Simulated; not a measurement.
**Sn32O32F: single-point calculation (part 1 of 2)**

- system: Sn32O32F (defect cell, 65 atoms in the cell)
- method: DFT PBE, scalar-relativistic, plane waves, PAW, spin-polarised

The structure derives from an entry of the Crystallography Open Database.

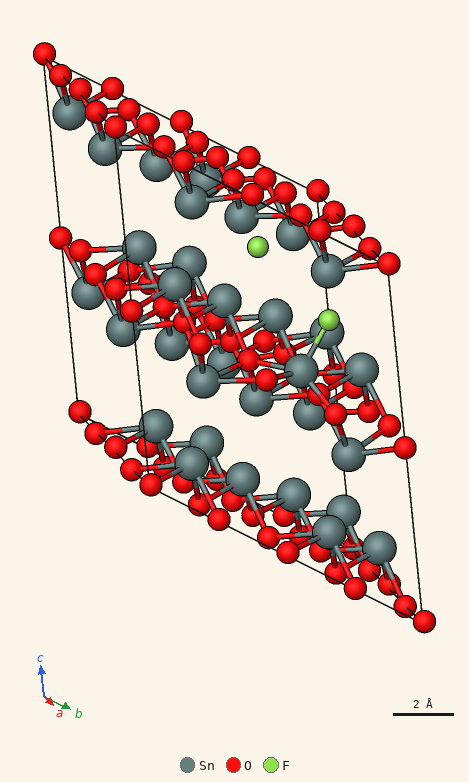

*The structure (ball-and-stick view of the cell of the calculation, seen slightly off an axis). An atom can appear more than once, as a periodic image.*

Near neighbours in the periodic cell (some may lie outside the picture): Sn has 4 O at 2.19 to 2.39 Å; Sn has 1 F at 1.98 Å and 4 O at 2.02 to 2.03 Å; O has 4 Sn at 2.02 to 2.39 Å; F has 1 Sn at 1.98 Å.

Input file
```yaml
crystal:
  lattice:
    - [-7.5972, -7.5972, 0.0]
    - [7.5972, -7.5972, 0.0]
    - [0.0, 7.5972, 9.6816]
  atoms:
    - { symbol: Sn, position: [0.9434080519, 0.1890307381, 0.6270924712] }
    - { symbol: Sn, position: [0.9369832367, 0.1864634903, 0.1243191491] }
    - { symbol: Sn, position: [0.6833991465, 0.4365483229, 0.6226723305] }
    - { symbol: Sn, position: [0.9375029756, 0.6897839372, 0.1247652472] }
    - { symbol: Sn, position: [0.4474392628, 0.1877644116, 0.6283471371] }
    - { symbol: Sn, position: [0.6933896879, 0.436932638, 0.1264492074] }
    - { symbol: Sn, position: [0.8967199647, 0.6529945677, 0.5527901465] }
    - { symbol: Sn, position: [0.4348983726, 0.186815677, 0.1260275026] }
    - { symbol: Sn, position: [0.6930555838, 0.9365407033, 0.1245335812] }
    - { symbol: Sn, position: [0.1889404426, 0.4379925185, 0.627851563] }
    - { symbol: Sn, position: [0.4355253294, 0.6904169517, 0.1265408895] }
    - { symbol: Sn, position: [0.6823388961, 0.9386655109, 0.6214418473] }
    - { symbol: Sn, position: [0.1903842936, 0.4359949865, 0.1248885524] }
    - { symbol: Sn, position: [0.4380033564, 0.687772474, 0.6265028825] }
    - { symbol: Sn, position: [0.1912280552, 0.9352660179, 0.1227822417] }
    - { symbol: Sn, position: [0.187519976, 0.9411791376, 0.626151732] }
    - { symbol: Sn, position: [0.8104665714, 0.2946355912, 0.3694669576] }
    - { symbol: Sn, position: [0.5674722641, 0.0649987357, 0.3763295465] }
    - { symbol: Sn, position: [0.8196873269, 0.3164581715, 0.8806996817] }
    - { symbol: Sn, position: [0.5636413641, 0.065363369, 0.8817196764] }
    - { symbol: Sn, position: [0.8167907653, 0.8143290226, 0.8775332346] }
    - { symbol: Sn, position: [0.310739142, 0.3104295062, 0.3790405693] }
    - { symbol: Sn, position: [0.5644907163, 0.564594507, 0.8825572463] }
    - { symbol: Sn, position: [0.8091712495, 0.8259217228, 0.3672469094] }
    - { symbol: Sn, position: [0.0748858969, 0.0669437959, 0.380199264] }
    - { symbol: Sn, position: [0.3221541766, 0.3175407641, 0.8838999687] }
    - { symbol: Sn, position: [0.5389393713, 0.5584324087, 0.3651105558] }
    - { symbol: Sn, position: [0.0640223062, 0.0652962362, 0.8790952406] }
    - { symbol: Sn, position: [0.3226857308, 0.8155936454, 0.8809789101] }
    - { symbol: Sn, position: [0.0649798812, 0.5618066696, 0.8802051794] }
    - { symbol: Sn, position: [0.3102030658, 0.8160126548, 0.3777672578] }
    - { symbol: Sn, position: [0.0745679893, 0.5617708822, 0.372295147] }
    - { symbol: O, position: [0.0067851738, 0.0047950824, 0.0095771194] }
    - { symbol: O, position: [0.0012949681, -0.0022515763, 0.4914054075] }
    - { symbol: O, position: [-0.0095212779, 0.4930873852, 0.4860877114] }
    - { symbol: O, position: [0.509015537, 0.0057914293, 0.0132920461] }
    - { symbol: O, position: [0.7596528991, 0.2564110698, 0.5102779938] }
    - { symbol: O, position: [0.0079928645, 0.5059827204, 0.0124884197] }
    - { symbol: O, position: [0.4983268528, -0.0045344337, 0.4897330137] }
    - { symbol: O, position: [0.7482700768, 0.2471783264, -0.0061038849] }
    - { symbol: O, position: [0.4908390282, 0.4957332572, 0.4924620062] }
    - { symbol: O, position: [0.7485163692, 0.74669934, -0.0060305897] }
    - { symbol: O, position: [0.2637870222, 0.2581272122, 0.5175856596] }
    - { symbol: O, position: [0.5089586178, 0.5073857651, 0.0147990162] }
    - { symbol: O, position: [0.7397321252, 0.7504176606, 0.4928351971] }
    - { symbol: O, position: [0.2492792236, 0.2485313127, -0.0035377645] }
    - { symbol: O, position: [0.2503143138, 0.745276384, -0.0063941198] }
    - { symbol: O, position: [0.2504905658, 0.7544988917, 0.5090267709] }
    - { symbol: O, position: [0.7501171844, -0.0005759561, -0.0026192412] }
    - { symbol: O, position: [0.0035926947, 0.248583275, 0.4955793431] }
    - { symbol: O, position: [0.7571733675, 0.0057634758, 0.506115007] }
    - { symbol: O, position: [0.0045220859, 0.2538949099, 0.0074648182] }
    - { symbol: O, position: [0.7389436964, 0.4942220883, 0.4898203914] }
    - { symbol: O, position: [0.0047626915, 0.7520727266, 0.0051686551] }
    - { symbol: O, position: [0.2512263619, -0.0019124278, -0.0036041409] }
    - { symbol: O, position: [0.5020211262, 0.2477031011, 0.4963511182] }
    - { symbol: O, position: [0.7517126978, 0.4997349501, -0.0008344454] }
    - { symbol: O, position: [-0.00931563, 0.7460626707, 0.4866356193] }
    - { symbol: O, position: [0.2607094678, 0.0060492508, 0.5118737633] }
    - { symbol: O, position: [0.506387604, 0.2545026388, 0.0107989989] }
    - { symbol: O, position: [0.2490756044, 0.5014151243, 0.5050709269] }
    - { symbol: O, position: [0.5078791372, 0.7549436003, 0.009964564] }
    - { symbol: O, position: [0.2520638211, 0.499029912, 0.0011631236] }
    - { symbol: O, position: [0.4923027146, 0.7484832723, 0.4963685686] }
    - { symbol: F, position: [0.0145431613, 0.7503620962, 0.7562686212], spin: 0.01 }
magnetization:
  spin_polarized: true
basis:
  ecutwfc: 420
  fft_grid_basis: typed
kpoints:
  mp_grid: { grid: [1, 1, 1] }
hamiltonian:
  xc: pbe
  pseudopotentials: { kind: paw }
scf:
  occupations: { method: gaussian, width: 0.05 }
  n_extra_bands: 23
output:
  forces: true
  stress: false
  eigenvalues: true
  bader: false
  write_density: false
  volumetric_format: npy
  populations: true
  band_densities:
    - { e_range: [-0.25, 0.25] }
    - { e_range: [-1.2, 0.0] }
    - { e_range: [0.0, 1.2] }
    - { e_range: [1.12, 1.19] }
    - { e_range: [-1.32, -1.11] }
    - { e_range: [-1.61, -1.54] }
  dos:
    e_range: [-30, 8]
    de: 0.02
    method: { smearing: { sigma: 0.03, scheme: gaussian } }
    projected: { site_lists: { F: [F], O: [O], Sn: [Sn] } }
checkpoint:
  read: start.run
  write: ck
  compress: false
  write_wavefunctions: false
  write_every: 100000
```

Machine: 8 threads of Arm Neoverse V1, 24 GiB of memory available, shared host.

Command:
```bash
dft run input.yaml --threads 8 --pin off --max-ram 16384MiB --backend cpu --events-out ev --progress --plain --runs-dir out
```

Output
```
Warning: the band count 347 (scf.n_extra_bands) hosts the net moment |M| = 0.0100 μB (N_el = 647) but caps the reachable moment at 2·n_bands − N_el = 47.0000 μB, below the 389 bands that the automatic rule leaves for it — a moment growing past the seed, or the majority channel's smearing tail, pins there with fewer empty majority states than that count leaves; raise or omit scf.n_extra_bands unless the cap is intended
Warning: checkpoint.read: spin seed differs: saved 5b8b3a3cb294…, current 6e254c1d6769…; the loaded state replaces the seed-built initial guess (but the starting_ns of a DFT+U solve that opens without the state's occupation matrices), so the run may converge into the producing seed's basin, or, where the symmetry group that follows from this deck's starting moments and starting_ns does not hold the saved magnetisation, lose that magnetisation at its first build. Where atoms have moved since the state was saved, this difference can also decide whether moments are moved with them. A self-consistent run of this deck without the state starts from its starting moments and, under a DFT+U term, its starting_ns
scf.n_extra_bands = 23 over 324 filled bands (N_el = 647.0): the run solves 347 bands
Engine: dft, aarch64-unknown-linux-gnu
Pseudopotentials: kind: paw
Pseudopotential: Sn, paw, valence charge 14, recommended cutoff 420 eV (normal), Sn.paw
Pseudopotential: O, paw, valence charge 6, recommended cutoff 420 eV (normal), O.paw
Pseudopotential: F, paw, valence charge 7, recommended cutoff 420 eV (normal), F.paw
Functional definition: PBE
  parameter kappa = 0.804
  parameter beta = 0.06672455060314922
  exchange = pbe_x(kappa = kappa, mu = beta*pi^2/3)
  correlation = pbe_c(beta = beta)
Crystal: 65 atoms, lattice volume = 1117.594 Å³
Basis set: ecut = 420 eV, 21881 PW (Γ), exchange–correlation on 144×144×180 points (8 copies of the dense FFT grid, shifted against one another)
Bands: 347, of which v1, the nominal top of the filled ones, is band 324 counted from 1 (323 counted from 0)
Symmetry: 1 space group operations
Space group: P1 (ITA 1), of the structure as read, at distance tolerance 1.0e-4 Å
Magnetic group: BNS 1.1 (UNI 1), of the structure as read, at distance tolerance 1.0e-4 Å
k-points: 1
Non-local potential: Sn, projectors of the file, l = 0: 2, l = 1: 2, l = 2: 2, l = 3: 2
Non-local potential: O, projectors of the file, l = 0: 2, l = 1: 2, l = 2: 1
Non-local potential: F, projectors of the file, l = 0: 2, l = 1: 2, l = 2: 1
PAW form: soft (Blöchl's): semilocal exchange-correlation on the pseudo side does not see the compensation charge
PAW one-centre angular grid: Sn, 590 points (default); XC on 64 Gauss nodes
PAW one-centre angular grid: O, 110 points (default); XC on 64 Gauss nodes
PAW one-centre angular grid: F, 110 points (default); XC on 64 Gauss nodes
Initial density: read from a saved state, or passed on in memory by an earlier SCF of this step, an earlier step, the calling program or the single point that the run made first
Stability of the state it starts from, as read at its close in the collinear treatment: not read negative (Ritz values of 1 − χ₀K, real part plus size of imaginary part, from 0.23 to 0.31, by its mixing steps under no symmetry); its run was given moments
Starting moments: Σ|m| = 0.01 μB on 1 of 65 sites; this step starts from the density that it was given
Initial wavefunctions: pseudopotential atomic-orbital guess
Functional: x = pbe(κ = 0.804, μ = 0.2195149727645171), c = pbe(β = 0.06672455060314922)
iter 1 solved again at ethr=5.37e-8 eV; its pass at ethr=3.10e-3 eV (dr2=3.47e-4 eV) is discarded
SCF iter   1: F=—  HF=-211741.048775 eV  |F-HF|=—  |Δ(HF+E_count)|=         —  Δρ=2.82e-7 (↑2.59e-7 ↓2.82e-7)  dr2=3.39e-9  dr2_m=3.24e-11  M=0.795 μB ∫|m|=0.920 μB  β_m=0.30  ethr=5.37e-8  ⟨swp⟩=4.0  Hψ=5148  notcnv=0
eigensolver tolerance schedule: the retry pair's looser diagonalisation over-reported the residual by 102479.29 of it (diagonalisation noise at an unbounded share of the residual, at the tolerance the schedule requests for it); recorded, not acted on — ethr = c·dr2/N_el stays at c = 1.0e-1
preconditioner: auto → Resta (q_TF=auto, 2.491 Å⁻¹)  ε∞=3.9  [insulator: Δε(μ)=0.090 eV  Ē_g=16.602 eV  σ=0.050 eV  W_gap=0.80  n_scr=290 (ndim 8)  ℏωp=28.3 eV  f_vac=0.015  D(μ)=10.10/eV (n_scr^D=34)  ε∞_Penn≈3.9]
spin=Collinear: Resta preconditioning applied to the charge; magnetization (m = ρ↑ − ρ↓) channel mixes plain (no charge-response kernel on spin).
SCF iter   2: F=—  HF=-211741.049744 eV  |F-HF|=—  |Δ(HF+E_count)|=   9.68e-4  Δρ=1.66e-7 (↑1.66e-7 ↓1.46e-7)  dr2=1.05e-9  dr2_m=2.31e-11  M=0.795 μB ∫|m|=0.920 μB  β_m=0.29  ethr=1.00e-12  ⟨swp⟩=8.5  Hψ=3245  notcnv=0
SCF iter   3: F=-211741.049744 eV  HF=-211741.049744 eV  |F-HF|=8.73e-11  |Δ(HF+E_count)|=  2.91e-11  Δρ=1.03e-7 (↑1.03e-7 ↓8.58e-8)  dr2=4.22e-10  dr2_m=1.89e-11  M=0.795 μB ∫|m|=0.920 μB  ethr=1.00e-12  ⟨swp⟩=1.0  Hψ=1396  notcnv=0
SCF 1 converged in 3 iterations: F = -211741.049744 eV  dr2 = 4.22e-10
  greatest PAW one-centre occupation: 0.996 electrons in one spin orbital (limit 2), on the Sn atom at site 6 (counted from 0), in its partial waves of l = 2
NSCF: frozen V_eff on 1 k-points
SCF converged after 3 iterations
Magnetization: 0.7953 μB (323.8977 up, 323.1023 down)
Absolute magnetization: 0.9275 μB (∫|ρ↑−ρ↓|, with the PAW one-centre terms)
Spin contamination: 0.0019 ħ² per cell (⟨S²⟩ above its minimum at these occupations)
Per-site moments (μB) at R_I (Å): [(0.0015032435436837866, 0.9148990520913614), (0.0018456623849766028, 0.9116570547727098), (0.0026453681844237666, 0.9161246522864707), (0.002046272271398183, 0.9144029873733904), (0.002300670790971895, 0.910722995089), (0.0027504141803125623, 0.9148242021993976), (9.974727591844736e-5, 0.8159743639054083), (0.002179451784147282, 0.9177995686403256), (0.0017883296539657626, 0.9097079378618943), (0.002247226896455306, 0.9117886656242463), (0.0018216744324813694, 0.9193247417994549), (0.002268451767778459, 0.919999123747907), (0.0020004877680178186, 0.9094230819545848), (0.0027097240824777067, 0.9246745445688981), (0.0018937102441314222, 0.9153667386953703), (0.0023967312558903827, 0.9117679775765144), (0.0024898941738090105, 0.9054285764582792), (0.0022555995139929043, 0.9106004844630587), (0.00231168245146457, 0.9151447751881914), (0.002220396287929489, 0.9141780171734301), (0.0017564474989629887, 0.9173833678546833), (0.00240592126818977, 0.9105099904625246), (0.0022366843290676174, 0.9138978835215271), (0.0025960716023578404, 0.9025620481096046), (0.0021665343946871978, 0.9115946716769132), (0.00228830359508962, 0.9154615808718183), (0.0023620343793838076, 0.9043069887861309), (0.0020266815538748993, 0.9160188176974129), (0.001815542858411848, 0.917903812739178), (0.002341225115914499, 0.9196574257568187), (0.002562163200148972, 0.9146028023705643), (0.002180375122671736, 0.9090197368836755), (-0.001081811616571773, 0.9116570547727098), (-0.0013181517665183434, 0.9025620481096046), (0.00031098555148043186, 0.8383973112991804), (-0.0008786360636876384, 0.9097079378618943), (-0.0012925977002283993, 0.9146828802187126), (-0.00019370800155763703, 0.9094230819545848), (-0.0014028361007696751, 0.9106004844630587), (-0.0016214695768091115, 0.9141780171734301), (-0.0011519736441862375, 0.9043069887861309), (-0.001046686495319041, 0.9138978835215271), (-0.001444046247347858, 0.910722995089), (-0.00163056977580124, 0.9148242021993976), (-0.0003435484398527446, 0.8324634028416685), (-0.00042992638249669807, 0.9154615808718183), (-0.0011594932676689226, 0.917903812739178), (-0.001347744742482026, 0.9105988260299264), (5.509746166811711e-5, 0.9161460673887055), (5.584197472630278e-5, 0.9054285764582792), (0.00015407843676328622, 0.9146802594759827), (0.0006020763687661824, 0.9146105570042109), (0.0019204841731922041, 0.8335249108755837), (0.0005283148893368572, 0.915419040537047), (0.0005679359959167844, 0.9197979701157977), (0.00019766014606104328, 0.9135729925473117), (-0.000218193415646881, 0.9172085230095112), (0.0028001141615163756, 0.8362834651552314), (-1.2449768778527875e-5, 0.9134073451453055), (-0.00035639909622021477, 0.9198096812256648), (0.0001287208439067299, 0.9090197368836755), (8.992377626263631e-6, 0.9133247788879156), (0.0006405164705686584, 0.9171932195377047), (0.00016849093479950748, 0.9090753455354219), (0.007202898902880056, 0.8159743639054083)]
Free energy (F): -211741.049744 eV
Harris-Foulkes:  -211741.049744 eV  (|F-HF|=8.73e-11)
Internal energy: -211741.037123 eV  (E = F + TS)
E sigma→0 (E₀):  -211741.043434 eV
Entropy (-TS):   -0.012620 eV (-0.194 meV/atom)
Fermi energy:    10.044245 eV
```

The run behind this (65 atoms in its input, 3 SCF iterations) took 29 s of wall time on 8 threads of Arm Neoverse V1. The machine was shared, and the program was a development build.
